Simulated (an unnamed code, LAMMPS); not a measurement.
**What do other settings change for amorphous 47HfO2-53Li2O (mol %) (102 atoms)?**

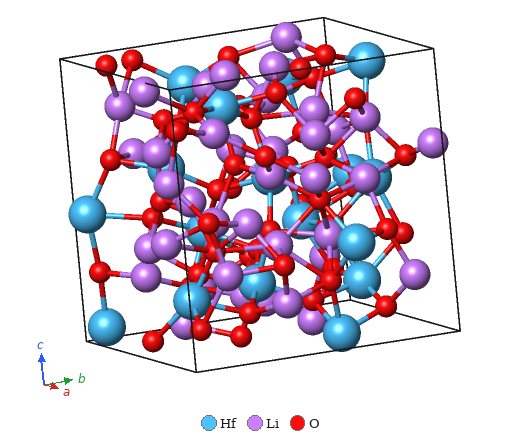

The cell (hafnium blue, lithium purple, oxygen red). Bonds to atoms that aren't drawn are left out. Some periodic images of atoms are drawn too.

Density of this cell: 6.11 g/cm³. The cell holds 102 atoms: 16 Hf, 36 Li and 50 O. Cell: a = 10.200 Å, b = 10.200 Å, c = 10.200 Å, α = 90.0°, β = 90.0°, γ = 90.0°. 102 atoms (16 Zr, 36 Li, 50 O) placed at random at 4.25 g/cm³, melted at 5000 K for 10 ps at fixed volume with the Morse and Coulomb pair potential with partial charges (Pedone, Malavasi, Menziani, Cormack and Segre, J. Phys. Chem. B 110, 11780 (2006)). Quenched from 5000 K to 300 K at 100 K/ps and fixed volume, held 10 ps at zero pressure, then minimised at fixed cell. Then Zr was replaced by Hf and the cell scaled by 1.008 (the potential has no terms for the new elements, so the cell is a start for a DFT relaxation).

Geometry: as in the input.

Reference run: Kohn-Sham DFT, PBE, PAW (set soft_2), plane waves (unnamed code), cutoff 420 eV, Γ point, fixed occupations.

| Quantity | Value |
| --- | --- |
| r.m.s. force component | 0.3503 eV/Å |
| pressure | -5.828 GPa |
| gap (highest filled to lowest empty level) | 3.46 eV |
| SCF cycles | 10 |
| time | 31 s on 4 threads of Arm Neoverse V1, shared host |

**Question.** The same geometry is run again with each of these changes. How far do the results move, and how long does each run take?
- functional HSE06
- dispersion D4
- cutoff 200 eV
- accuracy high

Differences are against the plane-wave reference (Kohn-Sham DFT, PBE, PAW (set soft_2), plane waves), whose r.m.s. force component is 0.350 eV/Å. Energies are set beside the reference only for runs with its functional, potentials and electron count. The program adds a Pulay correction for the finite basis to its stress, so pressure follows the cutoff otherwise than in a code without one. Times are for 4 threads of Arm Neoverse V1, shared host. The reference's time includes ELF and grids, which some other runs skip.

```
             run  Δ force, r.m.s. (meV/Å)  share of r.m.s. force (%)  Δ energy (meV/atom)  Δ pressure (GPa)  Δ gap (eV)  cycles     time  host memory (GiB)
       reference                        -                          -                    -                 -           -      10     31 s                1.7
functional HSE06                     77.0                       22.0                    -             -4.36        1.53      21  8.9 min                4.4
   dispersion D4                     6.85                       1.96                    -             -2.00           0      10     30 s                1.7
   cutoff 200 eV                      174                       49.6                 3982            -0.666       -0.19      12     14 s               0.88
   accuracy high                    0.006                     0.0018                    0                 0           0      13     34 s                1.8
```

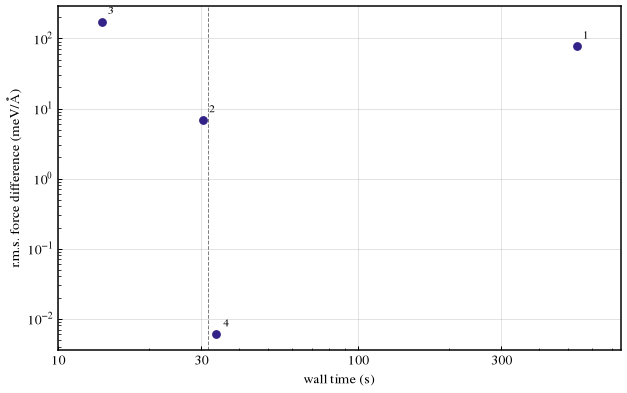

Force difference from the reference against wall time; the dashed line marks the reference's time. Points: 1 functional HSE06; 2 dispersion D4; 3 cutoff 200 eV; 4 accuracy high.

Among the changes of functional, dispersion, potentials or spin set against this reference, functional HSE06 moves the forces most, by 77 meV/Å r.m.s. (22 %). Among numerical settings the force difference runs from 0.006 meV/Å (accuracy high) to 174 meV/Å (cutoff 200 eV). The gap changes by +1.53 eV with HSE06. 

[Logs are printed without paths, hosts, clocks, repeated set-up lines and the standing remarks that a program may print on its own settings, such as how far it seeks lower states.]

[Hosts, paths, dates, database ids (printed as entryN), source tags and the programs' standing remarks are cut or masked in the printed files.]
